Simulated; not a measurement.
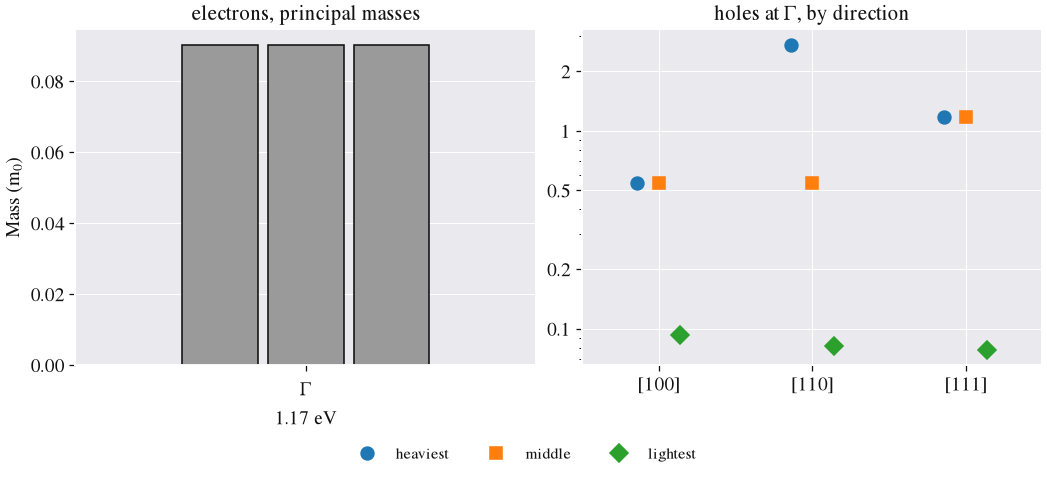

Effective masses at the band extrema of zincblende CdTe, space group F-43m, 2 atoms in the primitive cell, in a cell relaxed beforehand (cubic a = 6.556 Å), in units of the free-electron mass, from finite differences of the levels. Left, the three principal masses of each conduction valley, with its energy above the valence top; right, the masses of the bands that meet at the valence top.

Level of theory: r2SCAN, all-electron LAPW, no spin polarisation, no spin-orbit coupling, 6×6×6 k mesh.

**What are the masses of the lowest valley?**

It lies at Γ, 1.17 eV above the valence top, and is isotropic with m* = 0.0901.

**How do the hole masses depend on direction?**

Along [100] 0.546, 0.546 and 0.0923; along [110] 2.72, 0.546 and 0.0814; along [111] 1.17, 1.17 and 0.0782.

Spin-orbit coupling is left out, which matters for Te. LDA, GGA and most meta-GGA functionals understate gaps. Without spin-orbit coupling the bands that meet at the top aren't the heavy and light holes of experiment. An understated gap makes light masses too light.

Timing: the run behind this (2 atoms in its input) needed 9.7 s of wall time on one thread of Intel Xeon 6975P-C (Granite Rapids), with a peak memory of 0.38 GiB. The command was `dft run input.yaml --threads 1 --pin off --max-ram 3072MiB --backend cpu --events-out ev --progress --plain --runs-dir out`. The host was shared, and the program was a development build.
